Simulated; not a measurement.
# LaOs4Sb12 (Im-3): from the first guess to the electronic structure, part 2 of 2

Aim: bring LaOs4Sb12 (Im-3) to zero pressure, then compute its bands, density of states and charges.

DFT PBE, scalar-relativistic, plane waves, PAW.

## Step 4: The electronic structure

input.yaml reads:

```yaml
crystal:
  lattice:
    - [-4.7125646173, 4.7125646173, 4.7125646173]
    - [4.7125646173, -4.7125646173, 4.7125646173]
    - [4.7125646173, 4.7125646173, -4.7125646173]
  atoms:
    - { symbol: La, position: [0.0, 0.0, 0.0] }
    - { symbol: Sb, position: [0.3400489902, 0.1573355256, 0.4973845159] }
    - { symbol: Sb, position: [0.6599510098, 0.8426644744, 0.5026154841] }
    - { symbol: Sb, position: [0.6599510098, 0.1573355256, 0.8172865354] }
    - { symbol: Sb, position: [0.3400489902, 0.8426644744, 0.1827134646] }
    - { symbol: Sb, position: [0.1827134646, 0.3400489902, 0.8426644744] }
    - { symbol: Sb, position: [0.8172865354, 0.6599510098, 0.1573355256] }
    - { symbol: Sb, position: [0.5026154841, 0.6599510098, 0.8426644744] }
    - { symbol: Sb, position: [0.4973845159, 0.3400489902, 0.1573355256] }
    - { symbol: Sb, position: [0.8426644744, 0.5026154841, 0.6599510098] }
    - { symbol: Sb, position: [0.1573355256, 0.4973845159, 0.3400489902] }
    - { symbol: Sb, position: [0.8426644744, 0.1827134646, 0.3400489902] }
    - { symbol: Sb, position: [0.1573355256, 0.8172865354, 0.6599510098] }
    - { symbol: Os, position: [0.0, 0.0, 0.5] }
    - { symbol: Os, position: [0.5, 0.5, 0.5] }
    - { symbol: Os, position: [0.0, 0.5, 0.0] }
    - { symbol: Os, position: [0.5, 0.0, 0.0] }
basis:
  ecutwfc: 420
  ecutrho_ratio: 4
kpoints:
  mp_grid: { grid: [6, 6, 6] }
  band_path:
    path:
      - [[0.0, 0.0, 0.0], [0.5, -0.5, 0.5], [0.0, 0.0, 0.5], [0.0, 0.0, 0.0], [0.25, 0.25, 0.25], [0.5, -0.5, 0.5]]
      - [[0.25, 0.25, 0.25], [0.0, 0.0, 0.5]]
    npoints: 10
hamiltonian:
  xc: pbe
scf:
  occupations: { method: gaussian, width: 0.05 }
  n_extra_bands: 56
output:
  forces: true
  stress: true
  eigenvalues: true
  populations: true
  hubbard: { sites: [{ species: La, l: f }] }
  dos: { projected: true, de: 0.02, nscf_kmesh: { grid: [9, 9, 9] } }
  bader: false
```

Launch:

```sh
$ dft run input.yaml --threads 4 --pin off --max-ram 10240MiB --backend cpu --events-out ev --progress --plain --runs-dir out
```

What it wrote:

```text
Warning: RAYON_NUM_THREADS=4 ignored (pool sized by the plan → 4); use --threads N
La: projections on atomic orbitals take those of the free atom [Kr 4d10] 4f0 5s2 5p6 5d1 6s2, of charge +0.00 (hamiltonian.pseudopotentials.projection_atoms); the dataset's partial waves leave at most 1.9e-5 of an orbital's norm unspanned inside its sphere
scf.n_extra_bands = 56 over 128 filled bands (N_el = 255.0): the run solves 184 bands
Engine: dft, x86_64-unknown-linux-gnu
Pseudopotentials: kind: paw
Pseudopotential: La, paw, valence charge 11, recommended cutoff 420 eV (normal), La.paw
Pseudopotential: Sb, paw, valence charge 15, recommended cutoff 420 eV (normal), Sb.paw
Pseudopotential: Os, paw, valence charge 16, recommended cutoff 420 eV (normal), Os.paw
Functional definition: PBE
  parameter kappa = 0.804
  parameter beta = 0.06672455060314922
  exchange = pbe_x(kappa = kappa, mu = beta*pi^2/3)
  correlation = pbe_c(beta = beta)
Crystal: 17 atoms, lattice volume = 418.632 Å³
Basis set: ecut = 420 eV, 8247 PW (Γ), exchange–correlation on 120×120×120 points (8 copies of the dense FFT grid, shifted against one another)
Bands: 184, of which v1, the nominal top of the filled ones, is band 128 counted from 1 (127 counted from 0)
Symmetry: 24 space group operations
Space group: Im-3 (ITA 204), of the structure as read, at distance tolerance 7.5e-5 Å
k-points: 18 of 216
Non-local potential: La, projectors of the file, l = 0: 3, l = 1: 2, l = 2: 2, l = 3: 3
Non-local potential: Sb, projectors of the file, l = 0: 2, l = 1: 2, l = 2: 2, l = 3: 2
Non-local potential: Os, projectors of the file, l = 0: 3, l = 1: 2, l = 2: 2, l = 3: 1
PAW form: soft (Blöchl's): semilocal exchange-correlation on the pseudo side does not see the compensation charge
PAW one-centre angular grid: La, 590 points (default); XC on 64 Gauss nodes
PAW one-centre angular grid: Sb, 590 points (default); XC on 64 Gauss nodes
PAW one-centre angular grid: Os, 590 points (default); XC on 64 Gauss nodes
Initial density: superposition of atomic densities (neutral atoms: chi_scale 0, normalization atom), corrected by the library's trained network
Initial wavefunctions: pseudopotential atomic-orbital guess
Functional: x = pbe(κ = 0.804, μ = 0.2195149727645171), c = pbe(β = 0.06672455060314922)
SCF iter   1: F=—  HF=-129605.200029 eV  |F-HF|=—  |Δ(HF+E_count)|=         —  Δρ=2.22e-3  dr2=1.27e-2  ethr=1.77e-3  ⟨swp⟩=5.9  Hψ=13050  notcnv=0  defer=303
preconditioner: auto → Kerker (q_TF=auto, 2.512 Å⁻¹)  [metal: Δε(μ)=0.011 eV  Ē_g=9.827 eV  σ=0.050 eV  W_gap=0.13  n_scr=134 (ndim 8)  ℏωp=18.2 eV  f_vac=0.000  D(μ)=9.48/eV (n_scr^D=54)]
SCF iter   2: F=—  HF=-129605.203662 eV  |F-HF|=—  |Δ(HF+E_count)|=   3.63e-3  Δρ=1.35e-3  dr2=5.21e-3  ethr=4.99e-6  ⟨swp⟩=2.1  Hψ=6204  notcnv=0  defer=627
SCF iter   3: F=—  HF=-129605.206088 eV  |F-HF|=—  |Δ(HF+E_count)|=   2.43e-3  Δρ=2.09e-4  dr2=2.30e-4  ethr=2.04e-6  ⟨swp⟩=2.3  Hψ=4506  notcnv=0  defer=627
SCF iter   4: F=—  HF=-129605.206137 eV  |F-HF|=—  |Δ(HF+E_count)|=   4.96e-5  Δρ=8.58e-5  dr2=4.33e-5  ethr=9.02e-8  ⟨swp⟩=2.0  Hψ=4509  notcnv=0  defer=627
SCF iter   5: F=—  HF=-129605.206097 eV  |F-HF|=—  |Δ(HF+E_count)|=   4.07e-5  Δρ=2.41e-5  dr2=3.51e-6  ethr=1.70e-8  ⟨swp⟩=2.1  Hψ=5011  notcnv=0  defer=792
SCF iter   6: F=—  HF=-129605.206098 eV  |F-HF|=—  |Δ(HF+E_count)|=   1.35e-6  Δρ=7.59e-6  dr2=4.16e-7  ethr=1.38e-9  ⟨swp⟩=2.1  Hψ=4534  notcnv=0  defer=792
SCF iter   7: F=-129605.206098 eV  HF=-129605.206098 eV  |F-HF|=7.04e-9  |Δ(HF+E_count)|=   1.20e-7  Δρ=2.05e-6  dr2=4.00e-8  ethr=3.92e-11  ⟨swp⟩=13.3  Hψ=20226  notcnv=0
SCF 1 converged in 7 iterations: F = -129605.206098 eV  dr2 = 4.00e-8
NSCF: frozen V_eff on 62 k-points
NSCF: frozen V_eff on 45 k-points
SCF converged after 7 iterations
Free energy (F): -129605.206098 eV
Harris-Foulkes:  -129605.206098 eV  (|F-HF|=7.04e-9)
Internal energy: -129605.194166 eV  (E = F + TS)
E sigma→0 (E₀):  -129605.200132 eV
Entropy (-TS):   -0.011932 eV (-0.702 meV/atom)
Fermi energy:    12.602115 eV
--- Per-component energies (eV) ---
  E_band       = -2488.793950
  E_kinetic    = 4940.564245
  E_local      = -24296.941144  (includes V_loc(G=0)·N_el)
  E_nonlocal   = 4452.831227
  E_hartree    = 10866.116378
  E_xc         = -2869.846387
  E_vxc        = -2443.066898  (∫ρ·V_xc dr)
  E_paw        = -96391.466191  (= ΣΔE_a)
  E_vpaw       = -6874.405169  (= ΣTr[D̂ρ^β])
  E_aug_tail   = -0.000294  (compensation charges beyond the density's cutoff)
  E_ewald      = -26306.452000
  E_smearing   = -0.011932  (= −TS)
  E_closure    = -0.000000  (closes the sum)
  Σ components = -129605.206098   (vs F -129605.206098, Δ=0.00e0)
--- Forces (eV/Å), atoms counted from 1 ---
  atom   1  La    -0.00000000     0.00000000     0.00000000
  atom   2  Sb    -0.00068209    -0.00020252    -0.00000000
  atom   3  Sb     0.00068209     0.00020252    -0.00000000
  atom   4  Sb    -0.00068209     0.00020252     0.00000000
  atom   5  Sb     0.00068209    -0.00020252    -0.00000000
  atom   6  Sb     0.00000000     0.00068209    -0.00020252
  atom   7  Sb    -0.00000000    -0.00068209     0.00020252
  atom   8  Sb     0.00000000     0.00068209     0.00020252
  atom   9  Sb    -0.00000000    -0.00068209    -0.00020252
  atom  10  Sb     0.00020252     0.00000000     0.00068209
  atom  11  Sb    -0.00020252    -0.00000000    -0.00068209
  atom  12  Sb    -0.00020252     0.00000000     0.00068209
  atom  13  Sb     0.00020252     0.00000000    -0.00068209
  atom  14  Os     0.00000000    -0.00000000    -0.00000000
  atom  15  Os     0.00000000    -0.00000000     0.00000000
  atom  16  Os     0.00000000    -0.00000000    -0.00000000
  atom  17  Os     0.00000000    -0.00000000     0.00000000
  max |Σ_I F_I| component: 1.49e-17 eV/Å
--- Stress (GPa, compression-positive) ---
       -0.014390      -0.000000       0.000000
       -0.000000      -0.014390      -0.000000
        0.000000      -0.000000      -0.014390
  P = ⅓ Tr σ = -0.0144 GPa (-0.144 kbar)
--- Band table (eV; the first three rows and the last of 18) ---
  k-point 0: bands = ["-72.3319", "-72.3319", "-72.3319", "-72.3319", "-31.8487", "-31.8487", "-31.8487", "-31.8480", "-31.8252", "-31.8252", "-31.8252", "-31.8241", "-31.8241", "-31.8241", "-31.8233", "-31.8233", "-20.4085", "-15.9860", "-15.9860", "-15.9760", "-15.9375", "-15.9375", "-15.9299", "-15.9299", "-15.9299", "-15.9283", "-15.9107", "-15.9107", "-15.9107", "-15.8945", "-15.8945", "-15.8945", "-15.8848", "-15.8848", "-15.8848", "-15.8616", "-15.8616", "-15.8616", "-15.8530", "-15.8530", "-15.8530", "-15.8469", "-15.8469", "-15.8469", "-15.8420", "-15.8420", "-15.8381", "-15.8381", "-15.8381", "-15.8351", "-15.8322", "-15.8322", "-15.8322", "-15.8183", "-15.8183", "-15.8183", "-15.8079", "-15.8079", "-15.8033", "-15.8010", "-15.8010", "-15.8010", "-15.7986", "-15.7986", "-15.7986", "-15.7984", "-15.7890", "-15.7890", "-15.7793", "-15.7793", "-15.7793", "-15.7741", "-15.7741", "-15.7741", "-15.7720", "-15.7720", "-15.7720", "-4.1457", "-4.1457", "-4.1457", "0.7581", "2.6932", "2.6932", "3.6004", "3.6004", "3.6004", "3.9191", "3.9191", "3.9191", "4.0556", "4.0556", "4.0556", "7.6426", "7.7743", "7.7743", "8.3781", "8.3781", "8.3781", "9.3165", "9.3165", "9.3165", "9.4446", "9.6656", "9.6656", "9.6656", "10.5239", "10.5239", "10.6547", "10.6547", "10.6547", "11.0061", "11.0061", "11.0061", "11.0146", "11.0146", "11.0146", "11.5333", "11.5333", "11.5333", "11.5599", "11.5599", "11.5599", "12.1171", "12.1171", "12.3902", "12.3902", "12.9533", "13.0947", "13.8811", "13.8811", "13.8811", "14.1044", "14.1044", "14.1044", "14.2116", "14.2116", "14.3649", "14.3649", "14.3649", "14.5724", "14.7383", "14.7383", "14.7383", "14.7666", "14.7666", "14.7666", "16.1034", "16.1034", "16.1034", "16.5393", "16.5393", "16.7008", "17.0268", "17.0268", "17.0268", "18.0518", "18.0518", "18.0518", "18.0793", "18.0793", "18.0793", "18.7466", "18.7466", "18.7466", "19.4382", "19.4382", "19.6829", "19.6829", "19.6829", "19.7706", "19.8062", "19.8062", "19.8062", "20.8200", "20.8200", "20.8200", "21.5997", "21.5997", "21.5997", "21.7296", "21.9376", "22.4030", "22.4030", "22.6227"]
[... 3 lines left out ...]
--- Löwdin populations: 17 sites ---
  site symbol       q [e]
     0     La     10.7917
     1     Sb     14.9178
     2     Sb     14.9178
     3     Sb     14.9178
     4     Sb     14.9178
     5     Sb     14.9178
     6     Sb     14.9178
     7     Sb     14.9178
     8     Sb     14.9178
     9     Sb     14.9178
    10     Sb     14.9178
    11     Sb     14.9178
    12     Sb     14.9178
    13     Os     16.0223
    14     Os     16.0223
    15     Os     16.0223
    16     Os     16.0223
  spilling = 0.004334 (of n_electrons = 255.000000)
--- Occupation matrices: 1 shell (Löwdin-built; ε = 2.00e-2, provisional) ---
  La0 f_4F: site group Th (m-3)
  La0 f_4F -      Tr n = 0.1468  λ = 0.009 0.009 0.009 0.029 0.031 0.031 0.031  [3× xz2 0.31 Tu(1.00) | 4× xyz 0.25 Tu(0.75)]
  Tr n, λ and their labels are of the run-group-symmetrised matrices; stabiliser: 48 of 48 elements of G0×{1,Θ} (closed), max defect 1.4e-16 at τ = 4.2e-3
```

Run time: 92 s. Hardware: 4 threads of Intel Xeon Platinum 8488C (Sapphire Rapids), shared host; peak memory 3.6 GiB.

This gives: volume 24.625 Å³/atom, pressure -0.01 GPa, no gap.

From the band file, the three levels under and over the Fermi level at the path's corners (eV, zero at the Fermi level):

| point | filled | empty |
| --- | --- | --- |
| Γ | -0.48 -0.21 -0.21 | 0.35 0.49 1.28 |
| H | -0.36 -0.36 -0.36 | 1.57 1.57 1.57 |
| N | -0.31 -0.20 -0.14 | 0.01 1.05 1.12 |
| P | -0.06 -0.06 -0.06 | 0.03 1.16 1.16 |

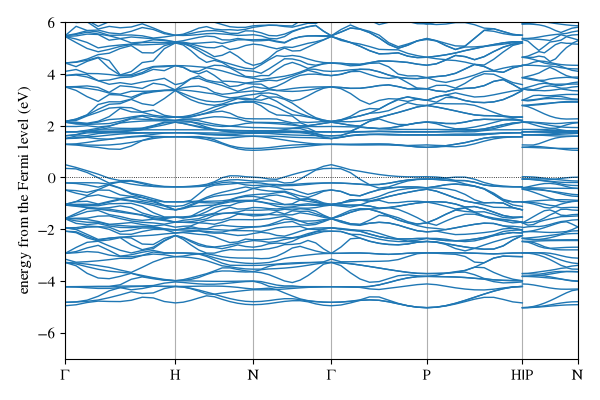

Bands along the path. Levels are joined in order of energy over 10 intervals a leg, so crossings can look like kinks. Deeper bands lie below the window.

Counts of states by energy window, in eV from the Fermi level:

| from | to | total | Sb 5p | Os 5d | La 4f | La 5d |
| --- | --- | --- | --- | --- | --- | --- |
| -7 | -6 | 0.00 | 0.00 | 0.00 | 0.00 | 0.00 |
| -6 | -5 | 0.00 | 0.00 | 0.00 | 0.00 | 0.00 |
| -5 | -4 | 9.92 | 6.65 | 1.74 | 0.01 | 0.10 |
| -4 | -3 | 11.09 | 6.72 | 3.42 | 0.01 | 0.24 |
| -3 | -2 | 14.31 | 7.31 | 5.66 | 0.02 | 0.33 |
| -2 | -1 | 16.88 | 6.70 | 8.36 | 0.05 | 0.58 |
| -1 | 0 | 18.12 | 7.69 | 8.72 | 0.17 | 0.51 |
| 0 | 1 | 1.68 | 0.94 | 0.59 | 0.04 | 0.02 |
| 1 | 2 | 21.11 | 3.60 | 2.50 | 11.58 | 1.69 |
| 2 | 3 | 12.37 | 4.56 | 2.16 | 1.72 | 2.05 |
| 3 | 4 | 12.77 | 6.73 | 1.96 | 0.23 | 1.49 |
| 4 | 5 | 10.28 | 5.61 | 1.19 | 0.08 | 1.15 |
| 5 | 6 | 12.11 | 5.73 | 0.97 | 0.02 | 1.03 |

Below -7 eV the file holds 18.6 more states, down to its end at -10 eV.

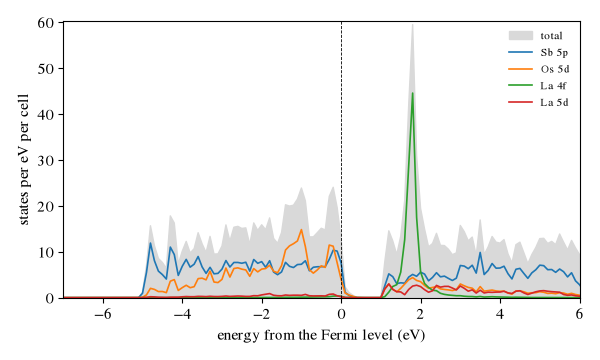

Total and projected density of states, in bins of 0.1 eV; the range shown is -7 to 6 eV.

The projection uses the shells of the potentials' files: it has no valence p orbitals on La, Os, so such weight is missing from the shares.

## Step 5: What came out

The summary covers parts 1 to 2. Changes of volume or cell count from the first structure of part 1.

```
                 quantity                                                                      value
              space group                                                             Im-3 (No. 204)
        conventional cell  a = 9.425 Å, b = 9.425 Å, c = 9.425 Å, α = 90.00°, β = 90.00°, γ = 90.00°
                   volume                                                             24.625 Å³/atom
                 pressure                                                                  -0.01 GPa
                      gap                                                               none (metal)
states at the Fermi level      about 10 (mean within 0.5 eV; 18 at the level itself) per eV per cell
```

In words: From the first run shown, the volume went from 24.17 to 24.63 Å³/atom (+1.9 %) in one relaxation, where the pressure is zero within 0.01 GPa. There is no gap at this level of theory; the largest share of the states at the Fermi level is Sb 5p (51 % of the projected weight, then Os 5d with 42 %). A measured lattice constant a of LaOs4Sb12 is 9.309 Å (powder; “Anomalous low temperature state of CeOs4Sb12: Magnetic field and La-impurity study”, 2004, arxiv:cond-mat/0407384); the calculated 9.425 Å misses it by +1.2 %. The calculation is for 0 K without zero-point motion. Spin–orbit coupling is left out, though the cell holds Os; in elements this heavy it can shift levels and gaps by tenths of an eV.
